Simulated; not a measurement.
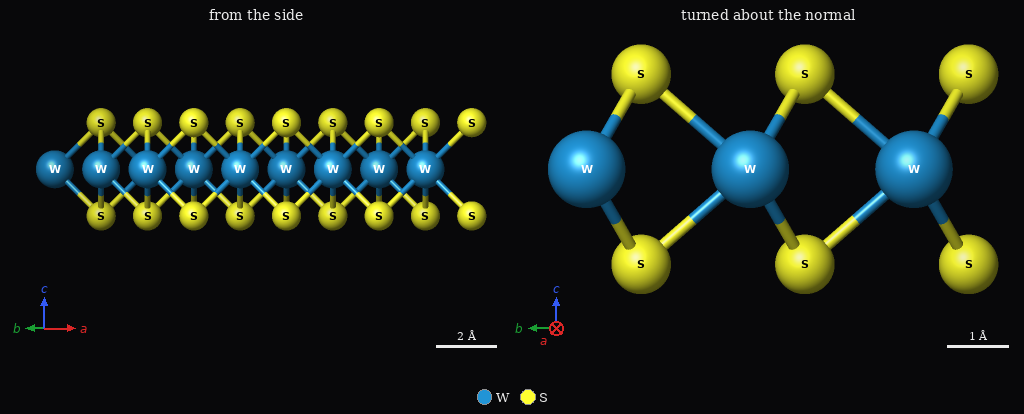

A ball-and-stick picture of a periodic sheet, seen from the side and turned about the normal. The surface normal points up in side views; the vacuum is left out. 4×3 cells are drawn in the plane, with atoms at the edges repeated.

The cell holds 1 W, 2 S.

Are the two faces alike, and what ends them?

The top face ends in S, the bottom face in S. The two faces are alike.

How far apart are the outermost atoms along the normal?

About 3.1 Å from the lowest to the highest atom.

Give the sequence of planes from the top.

Three planes: S / W / S.

What does the bonding look like?

Around each W lie six S in a trigonal prismatic arrangement at about 2.4 Å. Each S has three W in a trigonal pyramidal arrangement at about 2.4 Å. Not all metal-metal contacts are counted. The bonds build WS2 layers parallel to the surface.

The initial geometry was a structure listed in the Materials Project. It was relaxed at fixed volume with DFT PBEsol+D3(BJ), scalar-relativistic, plane waves, PAW.

Run time: the PBEsol+D3(BJ) fixed-volume relaxation behind this (3 atoms in its input) took 34 s (wall time) on one thread of Intel Xeon Platinum 8488C (Sapphire Rapids), with a peak memory of 0.45 GiB. The host was shared, and the program was a development build.
